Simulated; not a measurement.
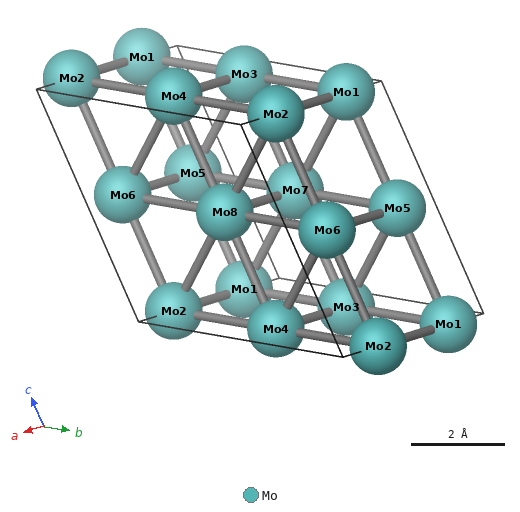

Figure 1. The structure (ball-and-stick view of the cell of the calculation, seen at an oblique angle; atoms are numbered from 1 in the order of the input).

## Single-point calculation, with input and output: Mo

The run: single-point calculation of Mo (P6/mmm, 8 atoms in the cell). Method and program: DFT, r2SCAN, plane waves, PAW, no spin polarisation.

The structure derives from a Materials Project entry. Some settings of this run were made unusual or wrong on purpose. Figures and captions count atoms from 1; the log counts them from 0 in places.

**Input**
```yaml
crystal:
  lattice:
    - [0.0, 0.0, -5.0678010874]
    - [-2.7488179333, 4.7610923212, 0.0]
    - [5.4976358666, 0.0, 0.0]
  atoms:
    - { symbol: Mo, position: [0.25, 0.0, 0.0] }
    - { symbol: Mo, position: [0.75, 0.0, 0.0] }
    - { symbol: Mo, position: [0.25, 0.5, 0.0] }
    - { symbol: Mo, position: [0.75, 0.5, 0.0] }
    - { symbol: Mo, position: [0.25, 0.0, 0.5] }
    - { symbol: Mo, position: [0.75, 0.0, 0.5] }
    - { symbol: Mo, position: [0.25, 0.5, 0.5] }
    - { symbol: Mo, position: [0.75, 0.5, 0.5] }
basis:
  ecutwfc: 500
kpoints:
  mp_grid: { grid: [12, 12, 12] }
hamiltonian:
  xc: r2scan
scf:
  occupations: { method: fixed }
  max_iter: 60
output:
  forces: true
  eigenvalues: true
  stress: true
```

Machine: 1 thread of Intel Xeon (Granite Rapids), 192 GiB of memory available, shared host.

Launched with:
```bash
dft run input.yaml --threads 1 --pin off --max-ram 2560MiB --backend cpu --events-out ev --progress --plain --runs-dir out
```

**Output**
```
Engine: dft, x86_64-unknown-linux-gnu
Pseudopotentials: kind: paw
Pseudopotential: Mo, paw, valence charge 14, recommended cutoff 500 eV (meta_gga), Mo.paw
Functional definition: r2SCAN
  parameter k0 = 0.174
  parameter k1 = 0.065
  parameter a1 = 4.9479
  exchange = r2scan_x(k0 = k0, k1 = k1, a1 = a1)
  correlation = r2scan_c
Crystal: 8 atoms, lattice volume = 132.648 Å³
Basis set: ecut = 500 eV, 3373 PW (Γ), exchange–correlation on 160×180×180 points (64 copies of the dense FFT grid, shifted against one another)
Bands: 68, of which v1, the nominal top of the filled ones, is band 56 counted from 1 (55 counted from 0)
Symmetry: 192 space group operations
Space group: P6/mmm (ITA 191), of the structure as read, at distance tolerance 5.1e-5 Å
k-points: 133 of 1728
Non-local potential: Mo, projectors of the file, l = 0: 3, l = 1: 2, l = 2: 2, l = 3: 1
PAW form: soft (Blöchl's): semilocal exchange-correlation on the pseudo side does not see the compensation charge
PAW frozen core: Mo, regenerated for the run's functional (the file was generated under x = pbe(κ = 0.804, μ = 0.2195149727645171), c = pbe(β = 0.06672455060314922))
PAW one-centre angular grid: Mo, 590 points (default); XC on 160 Gauss nodes
Initial density: superposition of atomic densities (neutral atoms: chi_scale 0, normalization atom), corrected by the library's trained network
Initial wavefunctions: pseudopotential atomic-orbital guess
Functional: x = r2scan, c = r2scan; τ floored in thin density (d = 2e-4 eV/Å³)
SCF iter   1: F=—  HF=-39732.993856 eV  |F-HF|=—  |Δ(HF+E_count)|=         —  Δρ=1.27e-2  dr2=1.33e-1  dr2_τ=1.23e-1  ethr=1.77e-3  ⟨swp⟩=4.5  Hψ=27039  notcnv=0  defer=1185
preconditioner: auto → Resta (q_TF=auto, 2.652 Å⁻¹)  ε∞=28.4  [insulator: Δε(μ)=0.000 eV  Ē_g=4.269 eV  n_scr=46 (ndim 8)  ℏωp=22.3 eV  f_vac=0.000  ε∞_Penn≈28.4]
SCF iter   2: F=—  HF=-39732.991314 eV  |F-HF|=—  |Δ(HF+E_count)|=   2.54e-3  Δρ=7.05e-3  dr2=3.67e-2  dr2_τ=1.32e-3  ethr=1.19e-4  ⟨swp⟩=2.8  Hψ=16463  notcnv=0  defer=1306
SCF iter   3: F=—  HF=-39732.988450 eV  |F-HF|=—  |Δ(HF+E_count)|=   2.86e-3  Δρ=9.28e-4  dr2=4.55e-4  dr2_τ=2.36e-5  ethr=3.28e-5  ⟨swp⟩=2.5  Hψ=15364  notcnv=0  defer=1306
SCF iter   4: F=—  HF=-39732.988883 eV  |F-HF|=—  |Δ(HF+E_count)|=   4.33e-4  Δρ=1.88e-4  dr2=2.45e-5  dr2_τ=4.07e-6  ethr=4.06e-7  ⟨swp⟩=2.0  Hψ=12455  notcnv=0  defer=1271
SCF iter   5: F=—  HF=-39732.988959 eV  |F-HF|=—  |Δ(HF+E_count)|=   7.67e-5  Δρ=2.59e-5  dr2=7.24e-7  dr2_τ=1.75e-7  ethr=2.18e-8  ⟨swp⟩=2.3  Hψ=14913  notcnv=0  defer=731
SCF iter   6: F=-39732.988960 eV  HF=-39732.988960 eV  |F-HF|=5.17e-9  |Δ(HF+E_count)|=   4.96e-7  Δρ=7.48e-6  dr2=4.67e-8  dr2_τ=3.77e-9  ethr=8.93e-11  ⟨swp⟩=9.6  Hψ=40506  notcnv=0
WARN: a fill by count may have filled part of one level: at k-index 64 the highest filled band, 19.489411 eV, and the lowest empty band, 19.489411 eV, stand 0.000e0 eV apart, within the solve's uncertainty, 3.162e-4 eV. If they are one level, whatever splits it, however little, can move the result. A smearing (`scf.occupations.method` with a `width`) well over the split that the run's distortions make, where the deck can take one, can fill the level evenly. On an open shell (a free atom, a radical) an even fill, a smearing's or one that the run's symmetry operations hold, can lie tenths of an eV above a state that splits the level, and an energy difference taken against it is then off by as much. To look for that state on an open shell, re-run with `crystal.symmetry.detect: false`, without `crystal.symmetry.time_reversal: true` (on a non-collinear deck from a starting moment too), where the deck allows it, and compare the energies; that run can end on one of several states, or fail to converge. If the gap is true, a tighter SCF threshold (`scf.convergence.dr2_threshold`, or `saddle.dr2_threshold`, `phonons.dr2_threshold` by `fd` or `hamiltonian.hubbard.lr.dr2_threshold` where that key governs the SCF) lowers that uncertainty; where it stays it is the eigensolver's: a larger `scf.n_extra_bands` or, on support functions, `scf.eigensolver.kind: davidson` lowers it. See `scf.occupations.method`, Limitations, in the input reference
SCF 1 converged in 6 iterations: F = -39732.988960 eV  dr2 = 4.67e-8
  greatest PAW one-centre occupation: 0.997 electrons in one spin orbital (limit 2), on the Mo atom at site 7 (counted from 0), in its partial waves of l = 0
```

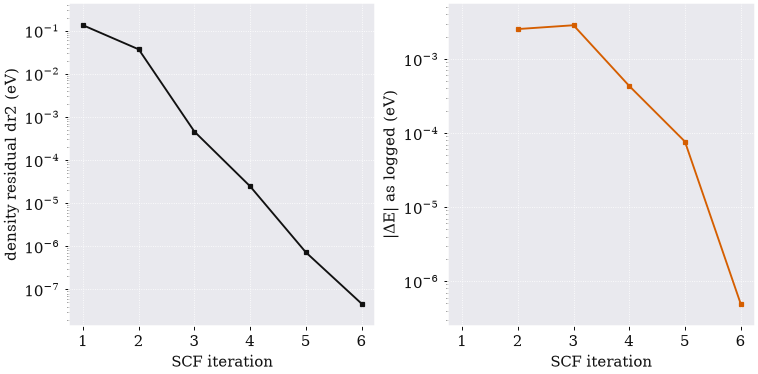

Figure 2. Convergence of the self-consistent field: density residual dr2 and size of the energy change against the SCF iteration. The residual falls at every step.

```
SCF converged after 6 iterations
Free energy (F): -39732.988960 eV
Harris-Foulkes:  -39732.988960 eV  (|F-HF|=5.17e-9)
Internal energy: -39732.988960 eV  (E = F + TS)
E sigma→0 (E₀):  -39732.988960 eV
Fermi energy:    20.389905 eV
--- Per-component energies (eV) ---
  E_band       = -678.466311
  E_kinetic    = 3527.957939
  E_local      = -6874.635732  (includes V_loc(G=0)·N_el)
  E_nonlocal   = 1153.725238
  E_hartree    = 2293.824944
  E_xc         = -1424.268017
  E_vxc        = -2045.791137  (∫ρ·V_xc dr)
  E_paw        = -25743.059396  (= ΣΔE_a)
  E_vpaw       = -1163.836920  (= ΣTr[D̂ρ^β])
  E_aug_tail   = 0.000023  (compensation charges beyond the density's cutoff)
  E_vtau       = 136.456726  (kinetic-family band-sum trace: ∫τ·v_τ [+ j·A + Jᵃ·Aᵃ] dr)
  E_ewald      = -12664.764329
  E_core_change = -1.769629  (= ΣΔE_core)
  E_smearing   = -0.000000  (= −TS)
  E_closure    = -0.000000  (closes the sum)
  Σ components = -39732.988960   (vs F -39732.988960, Δ=0.00e0)
--- Forces (eV/Å), atoms counted from 1 ---
  atom   1  Mo     0.00000000     0.00000000     0.00000000
  atom   2  Mo    -0.00000000     0.00000000    -0.00000000
  atom   3  Mo     0.00000000     0.00000000    -0.00000000
  atom   4  Mo    -0.00000000     0.00000000     0.00000000
  atom   5  Mo     0.00000000     0.00000000     0.00000000
  atom   6  Mo    -0.00000000     0.00000000    -0.00000000
  atom   7  Mo     0.00000000     0.00000000     0.00000000
  atom   8  Mo    -0.00000000     0.00000000     0.00000000
  max |Σ_I F_I| component: 1.81e-20 eV/Å
--- Stress (GPa, compression-positive) ---
        0.835438       0.000000      -0.000000
       -0.000000       0.835438      -0.000000
       -0.000000       0.000000       0.010958
  P = ⅓ Tr σ = 0.5606 GPa (5.606 kbar)
--- Band table (eV; the first three rows and the last of 133) ---
  k-point 0: bands = ["-43.4665", "-43.2324", "-43.2324", "-43.2324", "-43.1827", "-42.9608", "-42.9608", "-42.9608", "-17.7472", "-17.4777", "-17.4777", "-17.4777", "-17.3958", "-17.3958", "-17.3958", "-17.1106", "-17.1106", "-17.1106", "-16.3076", "-16.3076", "-16.3076", "-16.1079", "-16.1079", "-16.1079", "-15.9825", "-15.9825", "-15.8118", "-15.8023", "-15.8023", "-15.6599", "-15.6599", "-15.6599", "12.4001", "14.0161", "14.0161", "14.0161", "14.3861", "14.3861", "14.3861", "14.8684", "15.7219", "16.0798", "16.0798", "16.0798", "16.1068", "16.1068", "16.1068", "18.5955", "18.5955", "19.0993", "19.0993", "19.0993", "19.4959", "19.4959", "19.5394", "20.3899", "20.3899", "20.4531", "20.4531", "20.4531", "20.9002", "20.9002", "20.9002", "23.3201", "23.3201", "23.3201", "23.9732", "23.9732"]
  k-point 1: bands = ["-43.4626", "-43.2365", "-43.2324", "-43.2324", "-43.1790", "-42.9647", "-42.9608", "-42.9608", "-17.7427", "-17.4824", "-17.4777", "-17.4777", "-17.3827", "-17.3827", "-17.3731", "-17.0985", "-17.0985", "-17.0895", "-16.3226", "-16.3226", "-16.3022", "-16.1216", "-16.1216", "-16.1028", "-16.0083", "-15.9882", "-15.8259", "-15.8092", "-15.8076", "-15.6626", "-15.6600", "-15.6600", "12.4719", "14.0539", "14.0539", "14.0633", "14.4148", "14.4615", "14.4615", "14.8976", "15.8036", "16.0689", "16.1047", "16.1047", "16.1149", "16.1611", "16.1611", "18.5219", "18.6600", "18.9753", "18.9753", "19.0259", "19.1185", "19.4421", "19.5577", "20.2874", "20.2874", "20.2914", "20.3645", "20.9253", "20.9253", "20.9296", "20.9403", "23.2818", "23.2818", "23.3305", "23.8601", "23.9003"]
  k-point 2: bands = ["-43.4511", "-43.2484", "-43.2324", "-43.2324", "-43.1681", "-42.9760", "-42.9609", "-42.9609", "-17.7295", "-17.4961", "-17.4778", "-17.4778", "-17.3452", "-17.3452", "-17.3066", "-17.0637", "-17.0637", "-17.0274", "-16.3654", "-16.3654", "-16.2864", "-16.1608", "-16.1608", "-16.0879", "-16.0835", "-16.0049", "-15.8950", "-15.8233", "-15.8017", "-15.6703", "-15.6600", "-15.6600", "12.6811", "14.1637", "14.1637", "14.2044", "14.4942", "14.6842", "14.6842", "14.9841", "15.9617", "16.0397", "16.0993", "16.0993", "16.2182", "16.4017", "16.4017", "18.2727", "18.3191", "18.6468", "18.6468", "18.8520", "19.1753", "19.2971", "19.7416", "19.8436", "19.8436", "19.8504", "20.2908", "20.9982", "20.9982", "21.0595", "21.7584", "23.1734", "23.1734", "23.1770", "23.1770", "23.3613"]
  k-point 132: bands = ["-43.1851", "-43.1851", "-43.1851", "-43.1851", "-43.1851", "-43.1851", "-43.0695", "-43.0695", "-16.8525", "-16.8525", "-16.8525", "-16.8525", "-16.7228", "-16.7228", "-16.7228", "-16.7228", "-16.7228", "-16.7228", "-16.6636", "-16.6636", "-16.6636", "-16.6636", "-16.6636", "-16.6636", "-16.5794", "-16.5794", "-16.1642", "-16.1642", "-16.1642", "-16.1642", "-16.1642", "-16.1642", "15.7234", "15.7234", "15.7234", "15.7234", "15.7234", "15.7234", "16.8171", "16.8171", "16.8171", "16.8171", "17.3052", "17.3052", "17.3052", "17.3052", "17.3052", "17.3052", "18.0733", "18.0733", "18.0733", "18.0733", "18.0733", "18.0733", "19.6900", "19.6900", "19.6900", "19.6900", "19.9666", "19.9666", "20.5857", "20.5857", "20.5857", "20.5857", "20.5857", "20.5857", "20.9381", "20.9381"]
```

**Outcome**

| quantity | value |
| --- | --- |
| outcome | converged |
| space group (tolerance 0.01 Å) | P6/mmm (191) |
| electrons treated | 112 |
| free energy | −39732.9890 eV |
| Fermi energy | 20.390 eV |
| gap on the k-point mesh | none (metallic) |
| pressure | 0.56 GPa |
| largest force (length of the vector) | under 0.001 eV/Å |
| wall time | 56 s |
| peak memory | 1.3 GiB |

A setting was made wrong on purpose: fixed occupations whatever the gap (`scf.occupations`). Fixed occupations are valid only where a gap stays open. The run converged all the same; its numbers are those of the faulty input and shouldn't be used. Notes on the run: filled and empty bands overlap.
